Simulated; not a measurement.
## Gd in Im-3m, not its usual structure: which magnetic order is lowest

A self-consistent run ends on one state, which hangs on the start. Several orders of Gd in Im-3m, not its usual structure are therefore started and their energies compared.

Main program and level: unnamed code; PBEsol with U = 6 eV on Gd f; plane-wave spin-polarised DFT, collinear, default PAW files, self-consistent single point.

This is not the structure that Gd takes at ambient pressure and room temperature (hexagonal, No. 194); it is a model or a phase of other conditions.

**1. The structure**

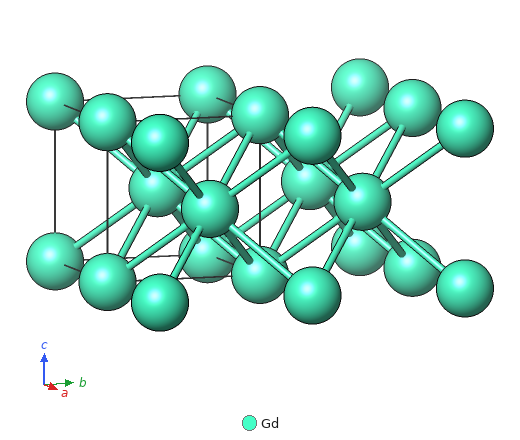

The cell as given, slightly off an axis (gadolinium teal). 2×2×1 cells are drawn. This picture shows the conventional cell, with its axes. Some periodic images of atoms are drawn too.

**2. Run 1 (ferro +)**

A self-consistent run from these starting moments shows which magnetic state they lead to.

All moments start parallel, the simplest order.

input.yaml reads:

```yaml
crystal:
  lattice:
    - [-2.025, 2.025, 2.025]
    - [2.025, -2.025, 2.025]
    - [2.025, 2.025, -2.025]
  atoms:
    - { symbol: Gd, position: [0.0, 0.0, 0.0], spin: 7.0 }
magnetization:
  spin_polarized: true
kpoints:
  mp_grid: { grid: [8, 8, 8] }
hamiltonian:
  xc: pbesol
  hubbard:
    sites: [{ species: Gd, l: f, u_eff: 6.0 }]
    projectors: ortho-atomic
scf:
  occupations: { method: fermi_dirac, width: 0.05 }
  lower_state_search: "off"
checkpoint:
  write: ground.run
  compress: false
  write_wavefunctions: false
  write_every: 100000
```

Command:

```console
> dft run input.yaml --threads 4 --pin off --max-ram 8192MiB --backend cpu --events-out ev --progress --plain --runs-dir out
```

Numbers of over 12 decimals in the logs are rounded to 6 here.

The log of the run:

```text
Engine: dft, x86_64-unknown-linux-gnu
Pseudopotentials: kind: paw
Pseudopotential: Gd, paw, valence charge 18, recommended cutoff 420 eV (normal), Gd.paw
Functional definition: PBEsol
  exchange = pbesol_x
  correlation = pbesol_c
Crystal: 1 atoms, lattice volume = 33.215 Å³
Basis set: ecut = 420 eV, 627 PW (Γ)
Bands: 17, of which v1, the nominal top of the filled ones, is band 9 counted from 1 (8 counted from 0)
Symmetry: 48 space group operations
Space group: Im-3m (ITA 229), of the structure as read, at distance tolerance 3.2e-5 Å
Magnetic group: BNS 229.140 (UNI 1642), of the structure as read, at distance tolerance 3.2e-5 Å
k-points: 29 of 512
Non-local potential: Gd, projectors of the file, l = 0: 3, l = 1: 2, l = 2: 2, l = 3: 3
PAW form: soft (Blöchl's): semilocal exchange-correlation on the pseudo side does not see the compensation charge
PAW frozen core: Gd, regenerated for the run's functional, and the local potential with it (the file was generated under x = pbe(κ = 0.804, μ = 0.219515), c = pbe(β = 0.066725))
PAW one-centre angular grid: Gd, 590 points (default); XC on 64 Gauss nodes
Initial density: superposition of atomic densities (chi_scale 0.1, normalization cell)
Starting moments: Σ|m| = 7 μB on 1 of 1 site
Initial wavefunctions: pseudopotential atomic-orbital guess
Functional: x = pbesol(κ = 0.804, μ = 0.123457), c = pbesol(β = 0.046)
SCF iter   1: F=—  HF=-9225.426005 eV  |F-HF|=—  |Δ(HF+E_count)|=         —  Δρ=3.00e-1 (↑2.36e-1 ↓3.00e-1)  dr2=1.27e0  dr2_m=2.18e1  M=8.271 μB ∫|m|=8.271 μB  β_m=1.00  ethr=3.10e-3  ⟨swp⟩=5.8  Hψ=4225  notcnv=0
preconditioner: auto → Kerker (q_TF=auto, 2.463 Å⁻¹)  [metal: Δε(μ)=0.098 eV  Ē_g=14.054 eV  σ=0.050 eV  W_gap=0.43  n_scr=12 (ndim 8)  ℏωp=25.8 eV  f_vac=0.000  D(μ)=1.52/eV (n_scr^D=12)]
spin=Collinear: Kerker preconditioning applied to the charge; magnetization (m = ρ↑ − ρ↓) channel mixes plain (no charge-response kernel on spin).
SCF iter   2: F=—  HF=-9221.435781 eV  |F-HF|=—  |Δ(HF+E_count)|=    3.99e0  Δρ=4.06e-2 (↑9.01e-3 ↓4.06e-2)  dr2=5.18e-1  dr2_m=1.34e-1  M=8.054 μB ∫|m|=8.054 μB  β_m=0.30  ethr=3.10e-3  ⟨swp⟩=2.3  Hψ=2464  notcnv=0  defer=60
SCF iter   3: F=—  HF=-9224.928153 eV  |F-HF|=—  |Δ(HF+E_count)|=    3.49e0  Δρ=2.08e-2 (↑1.89e-2 ↓2.08e-2)  dr2=3.02e-2  dr2_m=1.15e-1  M=8.019 μB ∫|m|=8.019 μB  β_m=0.30  ethr=2.88e-3  ⟨swp⟩=2.3  Hψ=2044  notcnv=0  defer=60
SCF iter   4: F=—  HF=-9226.418044 eV  |F-HF|=—  |Δ(HF+E_count)|=    1.49e0  Δρ=1.37e-2 (↑1.37e-2 ↓1.26e-2)  dr2=7.84e-3  dr2_m=5.15e-2  M=7.986 μB ∫|m|=7.986 μB  β_m=0.30  ethr=1.68e-4  ⟨swp⟩=3.4  Hψ=2571  notcnv=0  defer=60
SCF iter   5: F=—  HF=-9227.151846 eV  |F-HF|=—  |Δ(HF+E_count)|=   7.34e-1  Δρ=1.26e-2 (↑1.26e-2 ↓7.25e-3)  dr2=4.68e-3  dr2_m=3.00e-2  M=7.973 μB ∫|m|=7.973 μB  β_m=0.30  ethr=4.36e-5  ⟨swp⟩=2.5  Hψ=2089  notcnv=0  defer=60
SCF iter   6: F=—  HF=-9227.464884 eV  |F-HF|=—  |Δ(HF+E_count)|=   3.13e-1  Δρ=9.20e-3 (↑9.20e-3 ↓5.65e-3)  dr2=3.07e-3  dr2_m=1.67e-2  M=7.967 μB ∫|m|=7.967 μB  β_m=0.30  ethr=2.60e-5  ⟨swp⟩=2.5  Hψ=2169  notcnv=0  defer=60
Mixer restart at iter 6: flushing history
spin-set hold released at iteration 6 (site moments contracting): the magnetisation degrees of freedom join the quasi-Newton model from the next iteration; the mixer history was flushed
SCF iter   7: F=—  HF=-9227.627059 eV  |F-HF|=—  |Δ(HF+E_count)|=   1.62e-1  Δρ=6.15e-3 (↑6.15e-3 ↓3.55e-3)  dr2=1.72e-3  dr2_m=7.09e-3  M=7.963 μB ∫|m|=7.963 μB  β_m=0.64  ethr=1.71e-5  ⟨swp⟩=2.3  Hψ=1580  notcnv=0  defer=60
SCF iter   8: F=—  HF=-9227.786734 eV  |F-HF|=—  |Δ(HF+E_count)|=   1.60e-1  Δρ=9.38e-4 (↑9.38e-4 ↓5.77e-4)  dr2=2.35e-5  dr2_m=1.73e-4  M=7.950 μB ∫|m|=7.950 μB  β_m=0.81  ethr=9.53e-6  ⟨swp⟩=2.6  Hψ=2046  notcnv=0  defer=60
SCF iter   9: F=—  HF=-9227.786856 eV  |F-HF|=—  |Δ(HF+E_count)|=   1.22e-4  Δρ=1.64e-4 (↑1.64e-4 ↓1.39e-4)  dr2=5.62e-7  dr2_m=6.69e-6  M=7.950 μB ∫|m|=7.950 μB  β_m=0.90  ethr=1.30e-7  ⟨swp⟩=2.0  Hψ=1781  notcnv=0  defer=60
SCF iter  10: F=—  HF=-9227.786880 eV  |F-HF|=—  |Δ(HF+E_count)|=   2.40e-5  Δρ=2.29e-4 (↑2.29e-4 ↓2.68e-5)  dr2=1.54e-5  dr2_m=3.32e-6  M=7.949 μB ∫|m|=7.949 μB  β_m=0.71  ethr=5.56e-10  ⟨swp⟩=4.4  Hψ=2774  notcnv=0
SCF iter  11: F=—  HF=-9227.786862 eV  |F-HF|=—  |Δ(HF+E_count)|=   1.77e-5  Δρ=4.28e-5 (↑4.28e-5 ↓1.73e-5)  dr2=8.54e-7  dr2_m=6.48e-8  M=7.949 μB ∫|m|=7.949 μB  β_m=0.85  ethr=3.12e-9  ⟨swp⟩=2.8  Hψ=1756  notcnv=0  defer=60
SCF iter  12: F=-9227.786862 eV  HF=-9227.786862 eV  |F-HF|=2.48e-8  |Δ(HF+E_count)|=   5.60e-7  Δρ=4.76e-6 (↑4.76e-6 ↓2.10e-6)  dr2=9.98e-9  dr2_m=1.90e-9  M=7.949 μB ∫|m|=7.949 μB  ethr=5.56e-10  ⟨swp⟩=1.2  Hψ=2701  notcnv=0
SCF 1 converged in 12 iterations: F = -9227.786862 eV  dr2 = 9.98e-9
  greatest PAW one-centre occupation: 0.999 electrons in one spin orbital (limit 2), on the Gd atom at site 0 (counted from 0), in its partial waves of l = 0
SCF converged after 12 iterations
Magnetization: 7.9494 μB (12.9747 up, 5.0253 down)
Absolute magnetization: 7.9494 μB (∫|ρ↑−ρ↓|, with the PAW one-centre terms)
Spin contamination: 0.0038 ħ² per cell (⟨S²⟩ above its minimum at these occupations)
Per-site moments (μB) at R_I (Å): [(7.560214, 1.446804)]
Free energy (F): -9227.786862 eV
Harris-Foulkes:  -9227.786862 eV  (|F-HF|=2.48e-8)
Internal energy: -9227.774861 eV  (E = F + TS)
E sigma→0 (E₀):  -9227.780861 eV
Entropy (-TS):   -0.012001 eV (-12.001 meV/atom)
Fermi energy:    12.065553 eV
--- Per-component energies (eV) ---
  E_band       = -61.414394
  E_kinetic    = 405.059939
  E_local      = -2119.660644  (includes V_loc(G=0)·N_el)
  E_nonlocal   = 288.037467
  E_hartree    = 871.306213
  E_xc         = -232.001166
  E_vxc        = -252.844568  (∫ρ·V_xc dr)
  E_hubbard    = 0.033884  (on-site DFT+U / exact-exchange correction)
  E_vhub       = -20.924090  (the Hubbard potential's part of the band-sum identity)
  E_paw        = -6345.064866  (= ΣΔE_a)
  E_vpaw       = -103.700653  (= ΣTr[D̂ρ^β])
  E_aug_tail   = 0.000000  (compensation charges beyond the density's cutoff)
  E_ewald      = -2096.146859
  E_core_change = 0.661171  (= ΣΔE_core)
  E_smearing   = -0.012001  (= −TS)
  E_closure    = 0.000000  (closes the sum)
  Σ components = -9227.786862   (vs F -9227.786862, Δ=0.00e0)
Occupation matrices written to <dir>
```

The job ended after 1.1 s (4 threads of AMD EPYC 9R45, shared host; peak memory 0.34 GiB; 1.6 s of CPU time).

Reading the cycles: dr2 is the Hartree energy of the density residual (eV), the measure of convergence; HF is the Harris–Foulkes estimate of the energy, which meets the free energy F at convergence.

Site moment by atom:

| atom | site moment (μB) |
| --- | --- |
| Gd1 | 7.56 |

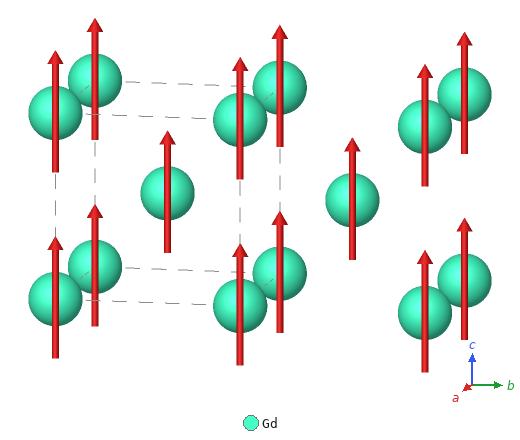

Site moment as arrows, the longest 7.56 μB. Up and down stand for the sign. Arrows give size and sign along the axis of quantisation, drawn up and down the page. 1×2×1 conventional cells are drawn. Some periodic images of atoms are drawn too.

The run ends ferromagnetic, with moments up to 7.56 μB.

**3. Start 2: antiferro q=(1/2,1/2,1/2) +−**

Wavevectors q are in fractions of the reciprocal vectors of the first cell as typed.

Now an order with opposed moments, at the same cutoff and smearing.

The cell is doubled to 2 atoms to hold this order.

input.yaml, the sections that differ from step 2:

```yaml
crystal:
  lattice:
    - [-4.05, 4.05, 4.05]
    - [0.0, 0.0, 4.05]
    - [0.0, 4.05, 0.0]
  atoms:
    - { symbol: Gd, position: [0.0, 0.0, 0.0], spin: 7.0 }
    - { symbol: Gd, position: [0.5, 0.0, 0.0], spin: -7.0 }
kpoints:
  mp_grid: { grid: [4, 8, 8] }
output:
  write_density: true
  write_potential: true
  elf: true
  volumetric_format: npy
# magnetization, hamiltonian, scf, checkpoint: as in step 2
```

The log of the run:

```text
[...]
Crystal: 2 atoms, lattice volume = 66.430 Å³
Basis set: ecut = 420 eV, 1309 PW (Γ)
Bands: 30, of which v1, the nominal top of the filled ones, is band 18 counted from 1 (17 counted from 0)
Symmetry: 48 space group operations
[...]
k-points: 19 of 256
[...]
Starting moments: Σ|m| = 14 μB on 2 of 2 sites
Starting magnetic order: antiferromagnet; a translation exchanges its spin sublattices: spin-degenerate at every k-point
[...]
SCF iter   1: F=—  HF=-18450.704044 eV  |F-HF|=—  |Δ(HF+E_count)|=         —  Δρ=2.70e-1 (↑2.70e-1 ↓2.70e-1)  dr2=2.64e0  dr2_m=4.37e1  M=0.000 μB ∫|m|=15.022 μB  β_m=1.00  ethr=3.10e-3  ⟨swp⟩=4.8  Hψ=2002  notcnv=0
[...]
SCF iter  16: F=-18455.334613 eV  HF=-18455.334613 eV  |F-HF|=1.85e-8  |Δ(HF+E_count)|=   1.19e-7  Δρ=3.19e-6 (↑3.19e-6 ↓3.19e-6)  dr2=6.02e-9  dr2_m=4.55e-9  M=0.000 μB ∫|m|=14.694 μB  ethr=2.78e-10  ⟨swp⟩=5.1  Hψ=1892  notcnv=0
SCF 1 converged in 16 iterations: F = -18455.334613 eV  dr2 = 6.02e-9
[...]
SCF converged after 16 iterations
Magnetization: 0.0000 μB (18.0000 up, 18.0000 down)
Absolute magnetization: 14.6945 μB (∫|ρ↑−ρ↓|, with the PAW one-centre terms)
[...]
Per-site moments (μB) at R_I (Å): [(7.245304, 1.446804), (-7.245304, 1.446804)]
Free energy (F): -18455.334613 eV
[...]
Internal energy: -18455.292054 eV  (E = F + TS)
E sigma→0 (E₀):  -18455.313333 eV
Entropy (-TS):   -0.042559 eV (-21.280 meV/atom)
Fermi energy:    12.169301 eV
[...]
--- Band table (eV; the first three rows and the last of 38) ---
  k-point 0 ↑: bands = [... 14 lower, 3.8563, 7.4095, 10.4892, 10.4892, 13.7730, 13.7730, 13.7730, 15.0464, ... 8 higher]
  k-point 1 ↑: bands = [... 14 lower, 3.8572, 7.8526, 10.7325, 10.8000, 13.4648, 13.5751, 14.1145, 14.9614, ... 8 higher]
  k-point 2 ↑: bands = [... 14 lower, 3.8610, 8.9458, 11.0080, 11.6625, 12.8563, 12.9361, 13.7638, 14.1927, ... 8 higher]
  k-point 18 ↓: bands = [... 14 lower, 3.8556, 12.0486, 12.0486, 12.0486, 12.2660, 12.2660, 12.2660, 14.8685, ... 8 higher]
Occupation matrices written to <dir>
```

It took 0.68 s on 4 threads; peak memory 0.45 GiB.

Site moment by atom:

| atom | site moment (μB) |
| --- | --- |
| Gd1 | 7.25 |
| Gd2 | -7.25 |

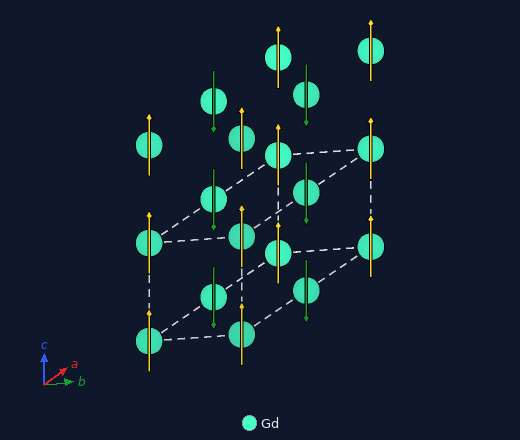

Site moment as arrows, the longest 7.25 μB. Up and down stand for the sign. Arrows give size and sign along the axis of quantisation, drawn up and down the page. The two directions have two colours. 1×1×2 cells are drawn. Some periodic images of atoms are drawn too.

The run ends antiferromagnetic, with moments up to 7.25 μB, 120 meV an atom above the first run in free energy.

**4. Run 3 (antiferro q=(0,0,1/2) +−)**

The density is converged from the given moments; the state reached depends on that start.

This order needs a doubled cell of 2 atoms.

This run holds the same structure in another cell (a 7.015 → 3.507 Å, b 4.050 → 3.507 Å, c 4.050 → 7.015 Å, α 90.0 → 109.5°, β 54.7 → 109.5°, γ 54.7 → 109.5°).

input.yaml, the sections that differ from step 3:

```yaml
crystal:
  lattice:
    - [-2.025, 2.025, 2.025]
    - [2.025, -2.025, 2.025]
    - [4.05, 4.05, -4.05]
  atoms:
    - { symbol: Gd, position: [0.0, 0.0, 0.0], spin: 7.0 }
    - { symbol: Gd, position: [0.0, 0.0, 0.5], spin: -7.0 }
kpoints:
  mp_grid: { grid: [8, 8, 4] }
# magnetization, hamiltonian, scf, checkpoint: as in step 3
# output: removed
```

The log of the run:

```text
[...]
Crystal: 2 atoms, lattice volume = 66.430 Å³
Basis set: ecut = 420 eV, 1281 PW (Γ)
Bands: 30, of which v1, the nominal top of the filled ones, is band 18 counted from 1 (17 counted from 0)
Symmetry: 8 space group operations
[...]
k-points: 55 of 256
[...]
Starting moments: Σ|m| = 14 μB on 2 of 2 sites
[...]
Absolute magnetization: 15.2187 μB (∫|ρ↑−ρ↓|, with the PAW one-centre terms)
[...]
Per-site moments (μB) at R_I (Å): [(7.405185, 1.446804), (-7.405185, 1.446804)]
Free energy (F): -18455.407231 eV
[...]
Internal energy: -18455.363386 eV  (E = F + TS)
E sigma→0 (E₀):  -18455.385309 eV
Entropy (-TS):   -0.043845 eV (-21.923 meV/atom)
Fermi energy:    12.140163 eV
[...]
Occupation matrices written to <dir>
[key lines of the parts left out:]
SCF converged after 13 iterations
Magnetization: 0.0000 μB (18.0000 up, 18.0000 down)
```

Elapsed: 1 s, on 4 threads; peak memory 0.54 GiB.

Site moment by atom:

```csv
atom,site moment (μB)
Gd1,7.41
Gd2,-7.41
```

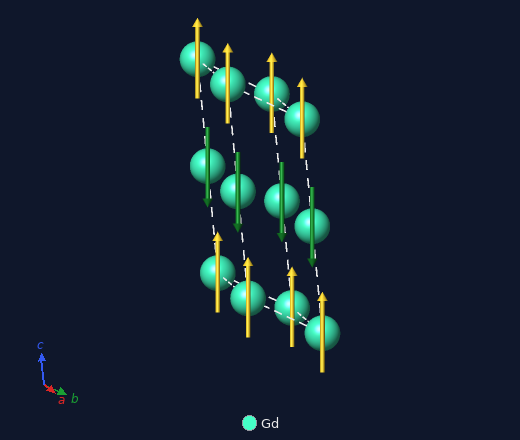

Site moment as arrows, the longest 7.41 μB. Up and down stand for the sign. Arrows give size and sign along the axis of quantisation, drawn up and down the page. The two directions have two colours. Some periodic images of atoms are drawn too.

The run ends antiferromagnetic, with moments up to 7.41 μB, 83.2 meV an atom above the first run in free energy.

**5. Ranking**

Lowest of the starts tried; no proof of the ground state. Ranking, by row:

```
                 typed order        final state  order kept  energy over the lowest (meV an atom)  energy (meV a magnetic atom)  largest moment (μB)  net moment (μB a cell)  atoms
                     ferro +      ferromagnetic         yes                                     0                             0                 7.56                   7.949      1
    antiferro q=(0,0,1/2) +-  antiferromagnetic         yes                                 83.25                         83.25                7.405                       0      2
antiferro q=(1/2,1/2,1/2) +-  antiferromagnetic         yes                                 119.6                         119.6                7.245                       0      2
```

**6. Check by the couplings**

Couplings from a run on the lowest state (constrained moments), the nearest shells, then any above a tenth of the largest J:

| pair | distance (Å) | mean J (meV) | range within the shell (meV) |
| --- | --- | --- | --- |
| Gd–Gd | 3.51 | 3.21 | 0 |
| Gd–Gd | 4.05 | 2.02 | 0 |
| Gd–Gd | 5.73 | -0.189 | 0 |
| Gd–Gd | 6.72 | -4.6e-4 | 0 |
| Gd–Gd | 7.01 | -1.01 | 0 |
| Gd–Gd | 8.10 | 0.186 | 0 |
| Gd–Gd | 8.83 | 0.220 | 0 |
| Gd–Gd | 9.06 | 0.0884 | 0 |

With E = −Σ J e·e over ordered pairs, summed pair by pair out to 11.46 Å, the orders cost (meV a magnetic atom):

```
                 typed order  self-consistent  from the couplings
                     ferro +              0.0                 0.0
    antiferro q=(0,0,1/2) +-             83.2                47.9
antiferro q=(1/2,1/2,1/2) +-            119.6                68.1
```

**7. Outcome**

- lowest state found: ferromagnetic (typed ferro +)
- largest site moment in that state: 7.56 μB
- net moment a cell in that state: 7.95 μB
- next state: antiferromagnetic, 83.2 meV a magnetic atom higher

In words: Of the runs that finished, the ferromagnetic state from the start «ferro +» lies lowest, with moments up to 7.56 μB, 83 meV a magnetic atom below the next, an antiferromagnetic state. The moments on Gd change by no more than 5 % between the orders, so they keep their size. The couplings rank the orders as the self-consistent runs do; the largest miss is 51.5 meV, on an order at 120 meV.

**Limits.** Only free energies at a smearing of 0.05 eV are compared; with states at the Fermi level the differences shift at zero width. Only 3 distinct collinear end states were compared; further patterns, canted and longer-period orders are not in the ranking. The cell is a database entry; whether it is the phase that this substance takes at low temperature was not checked, so the results belong to this structure alone. The program's own search for lower states was off in the run that this rests on. The 4f shell is half filled, so it carries no orbital moment to first order.

[Logs and program files are shortened in this print: banners, set-up blocks, solver, clock and traceback lines can be left out without a mark of their own.]

[Logs are printed without paths, hosts, clocks, repeated set-up lines and the standing remarks that a program may print on its own settings, such as how far it seeks lower states.]

[Hosts, paths, dates, database ids (printed as entryN), source tags and the programs' standing remarks are cut or masked in the printed files.]

[Where a cell is said to come from a database of computed structures, the database is the Materials Project.]
